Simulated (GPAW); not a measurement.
# A GW run on SnS2 (Berndtite-2T) in GPAW, with inputs changed

What do changed inputs do to GW on SnS2 (Berndtite-2T)?

Main program and level: GPAW 26.7.0; PBE and many-body steps on it, plane waves.

The database entry behind the starting cell differs from later determinations by our own check (c about 0.5 % short), so it need not match the best structure at ambient conditions.

### 1. The starting structure

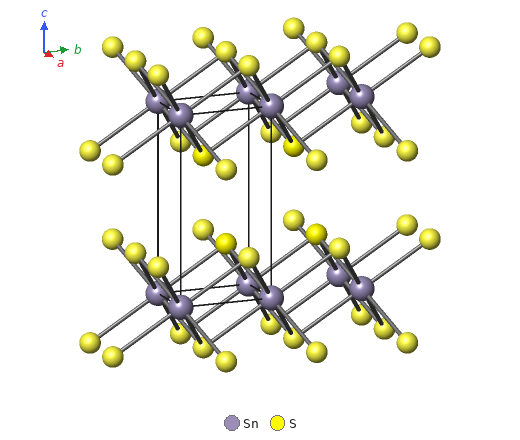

The starting structure, seen slightly off an axis (tin purple, sulfur yellow). 1×2×1 cells are drawn. Some periodic images of atoms are drawn too.

As a file:

```
Sn S
1.0
     3.63900    0.00000    0.00000
    -1.81950    3.15147    0.00000
     0.00000    0.00000    5.86800
Sn S
1 2
Cartesian
  0.0000 0.0000 0.0000
  0.0000 2.1010 1.4670
  1.8195 1.0505 4.4010
```

The cell and positions come from the Crystallography Open Database and are kept as given unless a step says otherwise.

### 2. Base

This step: GPAW 26.7.0; G0W0 on PBE, plane waves, PAW.

G0W0 replaces the xc potential by the self-energy, built once from these orbitals. Only a window of levels is corrected, while the sums run over the empty bands that the input names.

The input, run.py:

```python
import json
import numpy as np
from gpaw.mpi import world
from gpaw.response.g0w0 import G0W0

gw = G0W0('full.gpw',
    filename='gw',
    kpts=[0, 22],
    bands=(11, 15),
    ecut=60,
    nbands=71,
    integrate_gamma='WS',
    ppa=True)
gw.calculate()
res = {mode: {k: v for k, v in r.items() if k != 'sigma_eskwn'}
       for mode, r in gw.all_results.items()}

if world.rank == 0:
    with open('result.json', 'w') as f:
        json.dump(res, f, default=lambda x: x.tolist())
```

Started as:

```console
$ mpirun -n 4 gpaw python run.py
```

Numbers of over 12 decimals in the logs are rounded to 6 here.

What it wrote:

```text
Using integrator: PointIntegrator
FrequencyGridDescriptor(from 0.000+0.000j to 0.000+27.211j eV, 2 points)
Nonperiodic BCs:  [False False False]
Using integrator: PointIntegrator
FrequencyGridDescriptor(from 0.000+0.000j to 0.000+27.211j eV, 2 points)
Nonperiodic BCs:  [False False False]
  ___  _ _ _
 |   || | | |
 | | || | | |
 |__ ||_____|
 |___|

BZ k-points: Symmetries present (total): 12

  [... matrices ...]
144 k-points: 6 x 6 x 4 Monkhorst-Pack grid + [1/12,1/12,1/8]
24 k-points in the irreducible part of the Brillouin zone
       k-points in crystal coordinates                weights
   0:     0.00000000    0.00000000    0.00000000          1/144
   1:     0.00000000    0.00000000    0.25000000          2/144
   2:     0.00000000    0.00000000    0.50000000          1/144
   3:     0.16666667    0.00000000   -0.25000000          6/144
   4:     0.16666667    0.00000000    0.00000000          6/144
   5:     0.16666667    0.00000000    0.25000000          6/144
   6:     0.16666667    0.00000000    0.50000000          6/144
   7:     0.33333333   -0.16666667    0.00000000          6/144
   8:     0.33333333   -0.16666667    0.25000000         12/144
   9:     0.33333333   -0.16666667    0.50000000          6/144
          ...
  23:     0.50000000    0.50000000    0.50000000          3/144

Distributing spins, k-points and bands (1 x 2 x 4) over 4 processes
Number of blocks: 1

Quasi particle states:
k-points (IBZ indices): [0, 22]
Band range: (11, 15)
  [... matrices ...]
Computational parameters:
Plane wave cut-off: 60 eV
Number of bands: 71
Coulomb cutoff: None
Broadening: 0.1 eV

fxc modes: GW
Kernel: RPA
Using Godby-Needs plasmon-pole approximation:
  Fitting energy: i*E0, E0 = 1.000 Hartree
Summing all q:

Calculating screened Coulomb potential
No Coulomb truncation
FrequencyGridDescriptor(from 0.000+0.000j to 0.000+27.211j eV, 2 points)
Removing empty qpoint cache files...

Calculating chi0 body with:
    Ground state adapter containing:
    Number of spins: 1
    Number of kpoints: 144
    Number of irreducible kpoints: 24
    Number of completely occupied states: 13
    Number of partially occupied states: 13
    Occupied states memory: 1.928101 M / cpu

    Linear response parametrization:
    q_c: [1.3877787807814457e-17, 1.3877787807814457e-17, 0.0]
    Number of frequency points: 2
    Planewave cutoff: 60.0
    Number of bands: 71
    Number of planewaves: 67
    Broadening (eta): 1e-06
    comm.size: 4
    kncomm.size: 4
    blockcomm.size: 1

    Memory estimate of potentially large arrays:
        chi0_wGG: 0.136993 M / cpu
Integrating chi0 body.

Symmetries of q_c:
    Direct symmetries (Uq -> q): 12
    Indirect symmetries (TUq -> q): 0
In total 12 allowed symmetries.

  [... matrices ...]
24 groups of equivalent kpoints. 83.333333% reduction.

Integral kind: response function
Integrating chi0 head and wings.

Symmetries of q_c:
    Direct symmetries (Uq -> q): 12
    Indirect symmetries (TUq -> q): 0
In total 12 allowed symmetries.

  [... matrices ...]
24 groups of equivalent kpoints. 83.333333% reduction.

Integral kind: response function wings

Calculating chi0 body with:
    Ground state adapter containing:
    Number of spins: 1
    Number of kpoints: 144
    Number of irreducible kpoints: 24
    Number of completely occupied states: 13
    Number of partially occupied states: 13
[... the further q-points ...]

Results:
f:      Occupation numbers
eps:     KS-eigenvalues [eV]
vxc:     KS vxc [eV]
exx:     Exact exchange [eV]
sigma:   Self-energies [eV]
dsigma:  Self-energy derivatives
Z:       Renormalization factors
qp:      QP-energies [eV]

k-point 0 (0): (0.000, 0.000, 0.000)                GW
band       f     eps     vxc     exx   sigma  dsigma       Z      qp
                                                                   GW
  11   1.000   4.410 -15.939 -18.320   2.233  -0.287   0.777   4.294
  12   1.000   4.786 -15.788 -18.448   2.488  -0.290   0.775   4.653
  13   0.000   6.766 -15.586 -11.770  -2.781  -0.240   0.806   7.600
  14   0.000   8.428 -12.204  -7.838  -3.616  -0.229   0.814   9.039

k-point 1 (22): (0.500, 0.500, 0.250)                GW
band       f     eps     vxc     exx   sigma  dsigma       Z      qp
                                                                   GW
  11   1.000   4.059 -15.023 -17.884   2.518  -0.291   0.774   3.793
  12   1.000   4.310 -15.700 -18.210   2.299  -0.289   0.776   4.146
  13   0.000   6.263 -14.352 -10.713  -2.691  -0.247   0.802   7.023
  14   0.000   9.347 -11.906  -7.410  -3.750  -0.238   0.808   9.950
```

It took 72 s on 4 MPI ranks of Intel Xeon Platinum 8488C (Sapphire Rapids), shared host; peak memory 1.7 GiB.

Numbers from this step:

| Property | Result |
| --- | --- |
| G0W0 gap on the points computed | 2.370 eV |
| least direct G0W0 gap on the computed points | 2.877 eV |
| Z at the valence top | 0.7750 |
| Z at the conduction bottom | 0.8018 |
| starting gap on the mesh | 1.477 eV |
| k of the valence top | 0, 0, 0 |
| k of the conduction bottom | 0.5, 0.5, 0.25 |

The gap on the mesh goes from 1.48 eV to 2.37 eV, a correction of +0.89 eV.

### 3. No empty band in the sums

run.py, as its differences from that of step 2:

```diff
@@ -9,4 +9,4 @@
     bands=(11, 15),
-    ecut=60,
-    nbands=71,
+    ecut=80,
+    nbands=13,
     integrate_gamma='WS',
```

Started as:

```console
$ mpirun -n 4 gpaw python run.py
```

What it wrote:

```text
Using integrator: PointIntegrator
FrequencyGridDescriptor(from 0.000+0.000j to 0.000+27.211j eV, 2 points)
Nonperiodic BCs:  [False False False]
Using integrator: PointIntegrator
FrequencyGridDescriptor(from 0.000+0.000j to 0.000+27.211j eV, 2 points)
Nonperiodic BCs:  [False False False]
  ___  _ _ _
 |   || | | |
 | | || | | |
 |__ ||_____|
 |___|

BZ k-points: Symmetries present (total): 12

  [... matrices ...]
144 k-points: 6 x 6 x 4 Monkhorst-Pack grid + [1/12,1/12,1/8]
24 k-points in the irreducible part of the Brillouin zone
       k-points in crystal coordinates                weights
   0:     0.00000000    0.00000000    0.00000000          1/144
   1:     0.00000000    0.00000000    0.25000000          2/144
   2:     0.00000000    0.00000000    0.50000000          1/144
[...]
9:     0.33333333   -0.16666667    0.50000000          6/144
          ...
  23:     0.50000000    0.50000000    0.50000000          3/144

Distributing spins, k-points and bands (1 x 2 x 4) over 4 processes
Number of blocks: 1

Quasi particle states:
k-points (IBZ indices): [0, 22]
Band range: (11, 15)
  [... matrices ...]
Computational parameters:
Plane wave cut-off: 80 eV
Number of bands: 13
Coulomb cutoff: None
Broadening: 0.1 eV

fxc modes: GW
Kernel: RPA
Using Godby-Needs plasmon-pole approximation:
  Fitting energy: i*E0, E0 = 1.000 Hartree
Summing all q:

Calculating screened Coulomb potential
No Coulomb truncation
FrequencyGridDescriptor(from 0.000+0.000j to 0.000+27.211j eV, 2 points)
Removing empty qpoint cache files...

Calculating chi0 body with:
    Ground state adapter containing:
    Number of spins: 1
    Number of kpoints: 144
    Number of irreducible kpoints: 24
    Number of completely occupied states: 13
[...]
q_c: [1.3877787807814457e-17, 1.3877787807814457e-17, 0.0]
    Number of frequency points: 2
    Planewave cutoff: 80.0
    Number of bands: 13
    Number of planewaves: 111
    Broadening (eta): 1e-06
    comm.size: 4
    kncomm.size: 4
    blockcomm.size: 1

    Memory estimate of potentially large arrays:
        chi0_wGG: 0.376007 M / cpu
Integrating chi0 body.

Symmetries of q_c:
    Direct symmetries (Uq -> q): 12
    Indirect symmetries (TUq -> q): 0
In total 12 allowed symmetries.

  [... matrices ...]
24 groups of equivalent kpoints. 83.333333% reduction.

Integral kind: response function
Integrating chi0 head and wings.

Symmetries of q_c:
    Direct symmetries (Uq -> q): 12
    Indirect symmetries (TUq -> q): 0
In total 12 allowed symmetries.

  [... matrices ...]
24 groups of equivalent kpoints. 83.333333% reduction.

Integral kind: response function wings

Calculating chi0 body with:
    Ground state adapter containing:
    Number of spins: 1
    Number of kpoints: 144
    Number of irreducible kpoints: 24
    Number of completely occupied states: 13
    Number of partially occupied states: 13
[... the further q-points ...]

Results:
f:      Occupation numbers
eps:     KS-eigenvalues [eV]
vxc:     KS vxc [eV]
exx:     Exact exchange [eV]
sigma:   Self-energies [eV]
dsigma:  Self-energy derivatives
Z:       Renormalization factors
qp:      QP-energies [eV]

k-point 0 (0): (0.000, 0.000, 0.000)                GW
band       f     eps     vxc     exx   sigma  dsigma       Z      qp
                                                                   GW
  11   1.000   4.410 -15.939 -18.320     nan     nan     nan     nan
  12   1.000   4.786 -15.788 -18.448     nan     nan     nan     nan
  13   0.000   6.766 -15.586 -11.770     nan     nan     nan     nan
[...]
k-point 1 (22): (0.500, 0.500, 0.250)                GW
band       f     eps     vxc     exx   sigma  dsigma       Z      qp
                                                                   GW
[...]
13   0.000   6.263 -14.352 -10.713     nan     nan     nan     nan
  14   0.000   9.347 -11.906  -7.410     nan     nan     nan     nan
```

Elapsed: 45 s, on 4 MPI ranks; peak memory 1.7 GiB; 3 min of CPU time.

The run ended normally, though the input holds a fault or crude settings.

The fault put into this input: no empty band in the sums.

### 4. The runs together

Times are wall times on 4 MPI ranks of Intel Xeon Platinum 8488C (Sapphire Rapids), shared host, good to a factor of about two.

| run | mesh | bands | screening cutoff (eV) | DFT gap (eV) | gap on the mesh (eV) | direct (eV) | time |
| --- | --- | --- | --- | --- | --- | --- | --- |
| base | 6×6×4 | 71 | 60 | 1.477 | 2.370 | 2.877 | 72 s |

### 5. What came out

| Quantity | Value |
| --- | --- |
| base | 2.370 eV |
| known limits | not at the basis limit; no spin-orbit coupling |

Bands and cutoff are finite, so the gap is not at the basis limit. The miss can reach some tenths of an eV and take either sign; the mesh is an error of its own. These stock PAW sets were not made for GW. In the G0W0 run levels were corrected at 2 k points alone, so a gap called «on the mesh» is the least over those, and an edge elsewhere would be missed. The many-body steps are scalar-relativistic: spin-orbit coupling is not in them.

[Paths, hosts, dates, memory and timing lines, banners, echoed tables and standing remarks are left out of the program output.]

[Logs are printed without paths, hosts, clocks, repeated set-up lines and the standing remarks that a program may print on its own settings, such as how far it seeks lower states.]

[Runs of the session that timed out or met a known fault of the program may be left out.]

[Hosts, paths, dates, database ids (printed as entryN), source tags and the programs' standing remarks are cut or masked in the printed files.]
